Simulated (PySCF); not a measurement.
**CASSCF(7,9)/Sapporo-DZP run of H2O+ (SMILES [OH2+])**

What is the energy difference between two shapes of H2O+ at CASSCF(7,9)/Sapporo-DZP? 

The results are computed with PySCF 2.14.0.

9 further runs of the same task are left out: 2 that didn't finish, 7 set aside as unsound or not needed.

**What is known from experiment.**

Rovibronic levels of the Ã⁺ state were measured by PFI-ZEKE photoelectron spectroscopy on a supersonic beam of water in rare gas [1]. Relative to the ground level of the cation, and with linear-molecule bending labels, the term values include 12493.9 ± 1.1 cm⁻¹ for an N = 1 level of Π(060), 13408.8 ± 1.1 cm⁻¹ for the 0₀₀ level of Σ(070) and 14334.4 ± 1.1 cm⁻¹ for the 1₁₁ level of Π(080), F₁ component [1]. These three agree within 1 cm⁻¹ with earlier experimental values tabulated in the same paper [1]. A level at 9920.5 ± 1.1 cm⁻¹ is assigned tentatively to 1₀₁ of Σ(030), from the only line observed and by analogy with Σ(070) [1]. All four levels contain several quanta of bending, so none of them gives the separation of the two potential minima; the matching calculation is one of rovibronic levels with Renner–Teller coupling, not a difference of static energies.

The geometry was retrieved by laser-induced electron diffraction (FT-LIED) on isolated molecules in a 3.2 µm laser field [2]. At 3.4 V/Å, Gaussian fits to the Fourier spectrum give an O–H distance of 1.24 ± 0.08 Å and an H–H distance of 2.04 ± 0.08 Å, from which the H–O–H angle is 111 ± 7° [2]. At 2.5, 3.1 and 3.8 V/Å the O–H distances are 1.14, 1.21 and 1.35 Å, with angles of 115, 117 and 109° [2]. The retrieved bond length rises with field, though the steps between neighbouring fields are comparable with the uncertainty quoted at 3.4 V/Å; the angles differ by little more than the uncertainty quoted at 3.4 V/Å. These are structures of the field-dressed cation: the usual field-free bond length is about 1.0 Å, so a calculation without the field should give a distinctly shorter bond.

Sources

[1] "High-resolution photoelectron-spectroscopic investigation of the H$_2$O$^+$ cation in its ${\mathrm {\tilde A^+}}$ electronic state" (2017, arXiv:1705.00974)
[2] "Imaging an isolated water molecule using a single electron wave packet" (2019, arXiv:1906.06998)

This is context; the session makes no direct comparison.

### Step 1. The molecule

H2O+ has 3 atoms, charge +1, and is taken as a doublet. SMILES: `[OH2+]`. The shape is that of a GFN2-xTB optimisation.

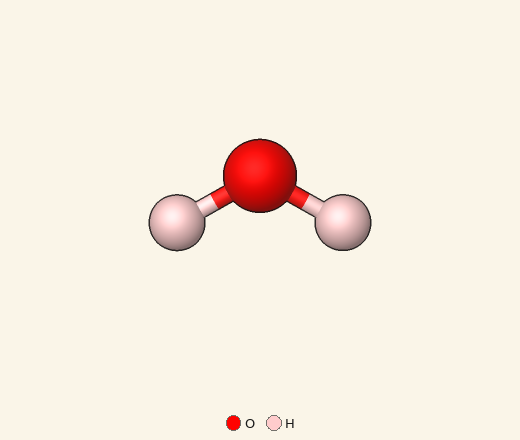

The structure, seen from a chosen angle (oxygen red, hydrogen pink).

### Step 2. Energy and one-electron properties at CASSCF(7,9)/Sapporo-DZP

Input file run.py:

```python
# [OH2+]
import numpy
from pyscf import gto, scf, mcscf, lo

molecule = gto.M(
    atom='''
O
H 1 1.004515
H 1 1.004548 2 120.68917
''',
    basis='sapporo-dzp',
    symmetry=True,
    max_memory=1860,
    charge=1,
    spin=1,
    verbose=4,
)

hf = scf.ROHF(molecule)
hf = hf.newton()
hf.kernel()

cas = mcscf.CASSCF(hf, 9, 7)
cas.fix_spin_(ss=0.75)
cas.kernel()
e_tot = cas.e_tot
print('E = %.10f Eh' % e_tot)
hf.analyze()
quad = hf.quad_moment()
occ = hf.mo_coeff[:, hf.mo_occ > 0]
iaos = lo.vec_lowdin(lo.iao.iao(molecule, occ), hf.get_ovlp())
c = iaos.T @ hf.get_ovlp() @ occ
pop_iao, q_iao = scf.hf.mulliken_pop(lo.iao.reference_mol(molecule), (c * hf.mo_occ[hf.mo_occ > 0]) @ c.T, numpy.eye(c.shape[0]), verbose=0)
print('IAO charges', numpy.round(q_iao, 4))
dm_corr = cas.make_rdm1()
dip_corr = scf.hf.dip_moment(molecule, dm_corr)
cas.analyze()
```

Command:

```sh
$ OMP_NUM_THREADS=1 python run.py
```

Standard output:

```text
PySCF version 2.14.0

[INPUT] num. atoms = 3
[INPUT] num. electrons = 9
[INPUT] charge = 1
[INPUT] spin (= nelec alpha-beta = 2S) = 1
[INPUT] symmetry True subgroup None
[INPUT] Mole.unit = angstrom
[INPUT] Symbol           X                Y                Z      unit          X                Y                Z       unit  Magmom
[INPUT]  1 O      0.000000000000   0.000000000000   0.000000000000 AA    0.000000000000   0.000000000000   0.000000000000 Bohr   0.0
[INPUT]  2 H      1.004515000000   0.000000000000   0.000000000000 AA    1.898258238017   0.000000000000   0.000000000000 Bohr   0.0
[INPUT]  3 H     -0.512701590209   0.000000000000   0.863859805582 AA   -0.968865589124   0.000000000000   1.632458442571 Bohr   0.0

[... 57 lines left out ...]
converged SCF energy = -75.6213779907476
[... 145 lines left out ...]
CASSCF energy = -75.7236846645260
[... 5 lines left out ...]
One-electron Energy =                 -117.391639690931569
[... 2 lines left out ...]
DFT Exchange-Correlation Energy =       -8.599081708623537
[... 8 lines left out ...]
MO #3   (A'  #3 ) energy= -1.18838123478153  | -1.20496059024819  | -1.17180187931486  occ= 2
[... 36 lines left out ...]
Dipole moment(X, Y, Z, Debye):  1.23095, -0.00000,  2.16221
[... 10 lines left out ...]
Natural orbital (expansion on meta-Lowdin AOs) in CAS space
[... 140 lines left out ...]
spin of  2H =     -0.03086
```

It took 6.6 s on 1 thread of Arm Neoverse V2, shared host; peak memory 0.13 GiB.

Atomic charges (e):

```tsv
atom	Mulliken	IAO
O1	+0.277	-0.015
H2	+0.361	+0.507
H3	+0.362	+0.507
```

### Step 3. The distorted shape, same level

Input file calc.py:

```python
import numpy
from pyscf import gto, scf, mcscf, lo

molecule = gto.M(
    atom='''
O
H 1 0.969895
H 1 1.046388 2 120.804
''',
    basis='sapporo-dzp',
    max_memory=1860,
    charge=1,
    spin=1,
    verbose=4,
    symmetry=True,
)

mf = molecule.ROHF()
mf = mf.newton()
mf.kernel()

cas = mcscf.CASSCF(mf, 9, 7)
cas.fix_spin_(ss=0.75)
cas.kernel()
e_final = cas.e_tot
print('E(%s) = %.9f' % ('CASSCF', e_final))
dip = mf.dip_moment()
pop, q = mf.mulliken_pop()
quad = mf.quad_moment()
occ = mf.mo_coeff[:, mf.mo_occ > 0]
iaos = lo.vec_lowdin(lo.iao.iao(molecule, occ), mf.get_ovlp())
c = iaos.T @ mf.get_ovlp() @ occ
pop_iao, q_iao = scf.hf.mulliken_pop(lo.iao.reference_mol(molecule), (c * mf.mo_occ[mf.mo_occ > 0]) @ c.T, numpy.eye(c.shape[0]), verbose=0)
print('IAO charges', numpy.round(q_iao, 4))
dm_corr = cas.make_rdm1()
dip_corr = scf.hf.dip_moment(molecule, dm_corr)
cas.analyze()
```

Command:

```sh
$ OMP_NUM_THREADS=1 python calc.py
```

Standard output:

```text
PySCF version 2.14.0

[INPUT] num. atoms = 3
[INPUT] num. electrons = 9
[INPUT] charge = 1
[INPUT] spin (= nelec alpha-beta = 2S) = 1
[INPUT] symmetry True subgroup None
[INPUT] Mole.unit = angstrom
[INPUT] Symbol           X                Y                Z      unit          X                Y                Z       unit  Magmom
[INPUT]  1 O      0.000000000000   0.000000000000   0.000000000000 AA    0.000000000000   0.000000000000   0.000000000000 Bohr   0.0
[INPUT]  2 H      0.969895000000   0.000000000000   0.000000000000 AA    1.832835919585   0.000000000000   0.000000000000 Bohr   0.0
[INPUT]  3 H     -0.535858256430   0.000000000000   0.898767920856 AA   -1.012625346239   0.000000000000   1.698425219963 Bohr   0.0

[... 57 lines left out ...]
converged SCF energy = -75.6189419558357
[... 139 lines left out ...]
1-step CASSCF converged in  49 macro (213 JK  64 micro) steps
[... 7 lines left out ...]
WARN: System has nonzero charge 1; the dipole moment is origin-dependent.
[... 36 lines left out ...]
WARN: System has nonzero charge 1; the dipole moment is origin-dependent.
[... 5 lines left out ...]
Natural orbital (expansion on meta-Lowdin AOs) in CAS space
[... 140 lines left out ...]
spin of  2H =     -0.03226
```

Run time: 6.3 s. Hardware: 1 thread of Arm Neoverse V2, shared host; peak memory 0.13 GiB.

Atomic charges (e):

```tsv
atom	Mulliken	IAO
O1	+0.272	-0.016
H2	+0.328	+0.503
H3	+0.400	+0.513
```

### Step 4. What came out

At CASSCF(7,9)/Sapporo-DZP:

```
                              quantity         value
             first shape: total energy  -75.72368 Eh
         distorted shape: total energy  -75.72147 Eh
energy change with the atoms displaced      0.060 eV
```

**Reading.** With the atoms displaced the energy rises by 0.06 eV (5.8 kJ/mol). The first shape isn't relaxed at this level, so the change isn't measured from a minimum. Mulliken charges (distorted shape) of the mean-field density run from +0.27 on O1 to +0.40 on H3; they depend strongly on the basis.
